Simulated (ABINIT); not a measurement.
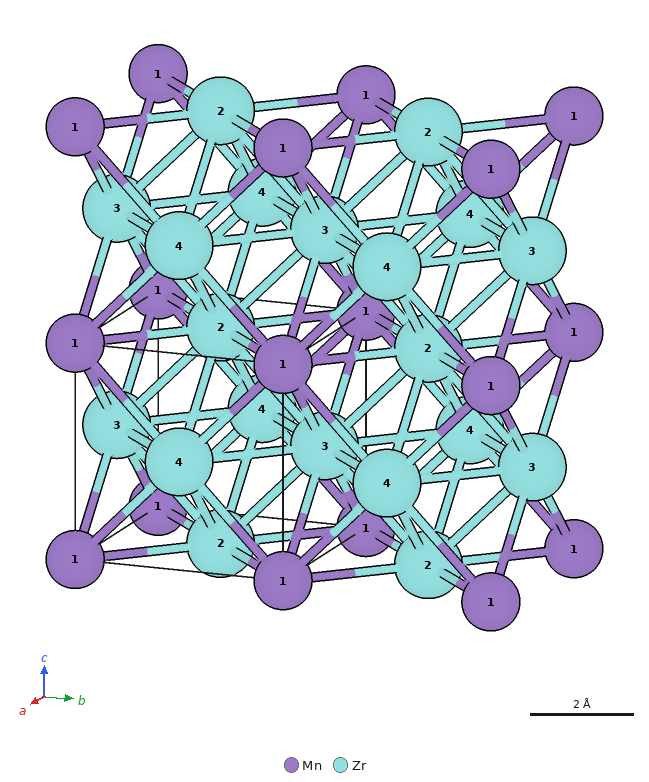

Fig. 1: The input geometry (ball-and-stick view of the cell of the calculation, repeated 1 × 2 × 2, seen slightly off an axis; atoms are numbered from 1 in the order of the input). An atom can appear more than once, as a periodic image. Near neighbours in the periodic cell (some may lie outside the picture): Mn has 12 Zr at 3.09 Å; Zr has 4 Mn at 3.09 Å and 8 Zr at 3.09 Å.

**Zr₃Mn: hubbard response calculation (part 1 of 3)**

- system: Zr₃Mn (Pm-3m, 4 atoms in the cell)
- method: Kohn-Sham DFT of a periodic cell, LDA, DFT+U, JTH PAW LDA v2.0, spin-polarised (ABINIT 10.8.3)

The structure derives from a Materials Project entry.

Input file
```
ndtset 2

pp_dirpath "./"
pseudos "Mn.LDA_PW-JTH.xml, Zr.LDA_PW-JTH.xml"

acell 3*1.0
rprim
     8.2641880827     0.0000000000     0.0000000000
     0.0000000000     8.2641880827     0.0000000000
     0.0000000000     0.0000000000     8.2641880827
ntypat 2
znucl 25 40
natom 4
typat 1 2 2 2
xred
            0.0            0.0            0.0
            1/2            1/2            0.0
            1/2            0.0            1/2
            0.0            1/2            1/2

ecut 22.0
pawecutdg 44.0

kptopt 2
ngkpt 3 3 3
nshiftk 1
shiftk 0.0 0.0 0.0

ixc 7

nband 32
occopt 4
tsmear 0.1 eV

nsppol 2
spinat
     0.0000000000     0.0000000000     4.0000000000
     0.0000000000     0.0000000000     0.0000000000
     0.0000000000     0.0000000000     0.0000000000
     0.0000000000     0.0000000000     0.0000000000
nsym 1

usepawu 1
lpawu 2 -1
upawu 0.0 0.0 eV
jpawu 0.0 0.0 eV
dmatpuopt 3

nstep 120
tolvrs 1.0e-9

prteig 0
prtebands 0
prtden 0
prtwf 0

irdwfk 1
macro_uj 1
pawujat 1
pawujv1 -0.1 eV
pawujv2 0.1 eV
```

File gs.abi
```
pp_dirpath "./"
pseudos "Mn.LDA_PW-JTH.xml, Zr.LDA_PW-JTH.xml"

acell 3*1.0
rprim
     8.2641880827     0.0000000000     0.0000000000
     0.0000000000     8.2641880827     0.0000000000
     0.0000000000     0.0000000000     8.2641880827
ntypat 2
znucl 25 40
natom 4
typat 1 2 2 2
xred
            0.0            0.0            0.0
            1/2            1/2            0.0
            1/2            0.0            1/2
            0.0            1/2            1/2

ecut 22.0
pawecutdg 44.0

kptopt 2
ngkpt 3 3 3
nshiftk 1
shiftk 0.0 0.0 0.0

ixc 7

nband 32
occopt 4
tsmear 0.1 eV

nsppol 2
spinat
     0.0000000000     0.0000000000     4.0000000000
     0.0000000000     0.0000000000     0.0000000000
     0.0000000000     0.0000000000     0.0000000000
     0.0000000000     0.0000000000     0.0000000000
nsym 1

usepawu 1
lpawu 2 -1
upawu 0.0 0.0 eV
jpawu 0.0 0.0 eV
dmatpuopt 3

nstep 120
tolvrs 1.0e-9

prteig 0
prtebands 0
prtden 0
```

Run as:
```bash
abinit gs.abi > log 2>&1
ln -s gso_WFK runi_DS1_WFK
ln -s gso_WFK runi_DS2_WFK
abinit run.abi > log 2>&1
lruj runo_DS1_LRUJ.nc runo_DS2_LRUJ.nc > lruj.log 2>&1
```

What the program printed
```
.Version 10.8.3 of ABINIT
 DATASET    1 : space group P1 (#  1); Bravais aP (primitive triclinic)
================================================================================
 Values of the parameters that define the memory need for DATASET  1.
     intxc =       0    ionmov =       0      iscf =      17    lmnmax =      18
     lnmax =       6     mgfft =      36  mpssoang =       3    mqgrid =    3001
     natom =       4  nloc_mem =       2    nspden =       2   nspinor =       1
    nsppol =       2      nsym =       1    n1xccc =       1    ntypat =       2
    occopt =       4   xclevel =       1
       mpw =        2802          nfft =       46656          nkpt =          14
 PAW method is used; the additional fine FFT grid is defined by:
   mgfftf=        50    nfftf =    125000
================================================================================
================================================================================

 DATASET    2 : space group P1 (#  1); Bravais aP (primitive triclinic)
================================================================================
 Values of the parameters that define the memory need for DATASET  2.
     intxc =       0    ionmov =       0      iscf =      17    lmnmax =      18
     lnmax =       6     mgfft =      36  mpssoang =       3    mqgrid =    3001
     natom =       4  nloc_mem =       2    nspden =       2   nspinor =       1
    nsppol =       2      nsym =       1    n1xccc =       1    ntypat =       2
    occopt =       4   xclevel =       1
       mpw =        2802          nfft =       46656          nkpt =          14
 PAW method is used; the additional fine FFT grid is defined by:
   mgfftf=        50    nfftf =    125000
================================================================================
================================================================================

--------------------------------------------------------------------------------
------------- Echo of variables that govern the present computation ------------
--------------------------------------------------------------------------------
 -outvars: echo values of preprocessed input variables --------
            acell      1.0000000000E+00  1.0000000000E+00  1.0000000000E+00 Bohr
              amu      5.49380500E+01  9.12240000E+01
         atvshift1      -0.00367   -0.00367   -0.00367   -0.00367   -0.00367
                        -0.00367   -0.00367   -0.00367   -0.00367   -0.00367
                         0.00000    0.00000    0.00000    0.00000    0.00000
                         0.00000    0.00000    0.00000    0.00000    0.00000
                         0.00000    0.00000    0.00000    0.00000    0.00000
                         0.00000    0.00000    0.00000    0.00000    0.00000
                         0.00000    0.00000    0.00000    0.00000    0.00000
                         0.00000    0.00000    0.00000    0.00000    0.00000
         atvshift2       0.00367    0.00367    0.00367    0.00367    0.00367
                         0.00367    0.00367    0.00367    0.00367    0.00367
                         0.00000    0.00000    0.00000    0.00000    0.00000
                         0.00000    0.00000    0.00000    0.00000    0.00000
                         0.00000    0.00000    0.00000    0.00000    0.00000
                         0.00000    0.00000    0.00000    0.00000    0.00000
                         0.00000    0.00000    0.00000    0.00000    0.00000
                         0.00000    0.00000    0.00000    0.00000    0.00000
           diemix      4.50000000E-01
        dmatpuopt           3
             ecut      2.20000000E+01 Hartree
           irdwfk           1
              ixc           7
           jdtset        1    2
           kptopt           2
         kptrlatt        3    0    0      0    3    0      0    0    3
          kptrlen      2.47925642E+01
            lpawu           2      -1
         macro_uj        1
            natom           4
            nband          32
        natvshift        5
           ndtset           2
            ngfft          36      36      36
          ngfftdg          50      50      50
             nkpt          14
           nspden           2
           nsppol           2
            nstep         120
             nsym           1
           ntypat           2
           occopt           4
        pawecutdg      4.40000000E+01 Hartree
           pawujv1    -3.6749322176E-03 Hartree
           pawujv2     3.6749322176E-03 Hartree
           prtden           0
        prtebands           0
           prteig           0
            prtwf           0
            rprim      8.2641880827E+00  0.0000000000E+00  0.0000000000E+00
                       0.0000000000E+00  8.2641880827E+00  0.0000000000E+00
                       0.0000000000E+00  0.0000000000E+00  8.2641880827E+00
          spgroup           1
           spinat      0.0000000000E+00  0.0000000000E+00  4.0000000000E+00
                       0.0000000000E+00  0.0000000000E+00  0.0000000000E+00
                       0.0000000000E+00  0.0000000000E+00  0.0000000000E+00
                       0.0000000000E+00  0.0000000000E+00  0.0000000000E+00
           tolvrs      1.00000000E-09
           tsmear      3.67493222E-03 Hartree
            typat      1  2  2  2
          usepawu           1
           useylm           1
           xangst      0.0000000000E+00  0.0000000000E+00  0.0000000000E+00
                       2.1866099985E+00  2.1866099985E+00  0.0000000000E+00
                       2.1866099985E+00  0.0000000000E+00  2.1866099985E+00
                       0.0000000000E+00  2.1866099985E+00  2.1866099985E+00
            xcart      0.0000000000E+00  0.0000000000E+00  0.0000000000E+00
                       4.1320940414E+00  4.1320940414E+00  0.0000000000E+00
                       4.1320940414E+00  0.0000000000E+00  4.1320940414E+00
                       0.0000000000E+00  4.1320940414E+00  4.1320940414E+00
             xred      0.0000000000E+00  0.0000000000E+00  0.0000000000E+00
                       5.0000000000E-01  5.0000000000E-01  0.0000000000E+00
                       5.0000000000E-01  0.0000000000E+00  5.0000000000E-01
                       0.0000000000E+00  5.0000000000E-01  5.0000000000E-01
            znucl       25.00000   40.00000

================================================================================

 chkinp: Checking input parameters for consistency, jdtset=   1.

 chkinp: Checking input parameters for consistency, jdtset=   2.

================================================================================
== DATASET  1 ==================================================================

--- !DatasetInfo
iteration_state: {dtset: 1, }
dimensions: {natom: 4, nkpt: 14, mband: 32, nsppol: 2, nspinor: 1, nspden: 2, mpw: 2802, }
cutoff_energies: {ecut:  22.0, pawecutdg:  44.0, }
electrons: {nelect:   5.10000000E+01, charge:   0.00000000E+00, occopt:   4.00000000E+00, tsmear:   3.67493222E-03, }
meta: {optdriver: 0, ionmov: 0, optcell: 0, iscf: 17, paral_kgb: 0, }
...

 Exchange-correlation functional for the present dataset will be:
  LDA: Perdew-Wang 92 LSD fit to Ceperley-Alder data - ixc=7
  J.P.Perdew and Y.Wang, PRB 45, 13244 (1992)

 Real(R)+Recip(G) space primitive vectors, cartesian coordinates (Bohr,Bohr^-1):
 R(1)=  8.2641881  0.0000000  0.0000000  G(1)=  0.1210040  0.0000000  0.0000000
 R(2)=  0.0000000  8.2641881  0.0000000  G(2)=  0.0000000  0.1210040  0.0000000
 R(3)=  0.0000000  0.0000000  8.2641881  G(3)=  0.0000000  0.0000000  0.1210040
 Unit cell volume ucvol=  5.6441764E+02 bohr^3
 Angles (23,13,12)=  9.00000000E+01  9.00000000E+01  9.00000000E+01 degrees

 Coarse grid specifications (used for wave-functions):

 getcut: wavevector=  0.0000  0.0000  0.0000  ngfft=  36  36  36
         ecut(hartree)=     22.000   => boxcut(ratio)=   2.06313

 Fine grid specifications (used for densities):

 getcut: wavevector=  0.0000  0.0000  0.0000  ngfft=  50  50  50
         ecut(hartree)=     44.000   => boxcut(ratio)=   2.02618

--- Pseudopotential description ------------------------------------------------
- pspini: atom type   1  psp file is ./Mn.LDA_PW-JTH.xml
 Pseudopotential format is: paw10
 basis_size (lnmax)=  6 (lmn_size= 18), orbitals=   0   0   1   1   2   2
 Spheres core radius: rc_sph= 2.11191681
 Shapefunction is SIN type: shapef(r)=[sin(pi*r/rshp)/(pi*r/rshp)]**2
 Radius for shape functions =  1.80270168
 Compensation charge density is not taken into account in XC energy/potential

- pspini: atom type   2  psp file is ./Zr.LDA_PW-JTH.xml
 Pseudopotential format is: paw10
 basis_size (lnmax)=  6 (lmn_size= 18), orbitals=   0   0   1   1   2   2
 Spheres core radius: rc_sph= 2.22030268
 Shapefunction is BESSEL type: shapef(r,l)=aa(1,l)*jl(q(1,l)*r)+aa(2,l)*jl(q(2,l)*r)
 Radius for shape functions =  2.22030268
 Compensation charge density is not taken into account in XC energy/potential

   3.85822319E+03                                ecore*ucvol(ha*bohr**3)
--------------------------------------------------------------------------------

-inwffil : will read wavefunctions from disk file runi_DS1_WFK

 ******************************************
 DFT+U Method used: FLL
 ******************************************

================================================================================

--- !BeginCycle
iteration_state: {dtset: 1, }
solver: {iscf: 17, nstep: 120, nline: 4, wfoptalg: 10, }
tolerances: {tolvrs: 1.00E-09, }
...
```

Time and hardware: the ABINIT run behind this (4 atoms in its input) took 7.9 min of wall time on one thread of Intel Xeon Platinum 8488C (Sapphire Rapids). The host was shared with other jobs, which can slow a run.
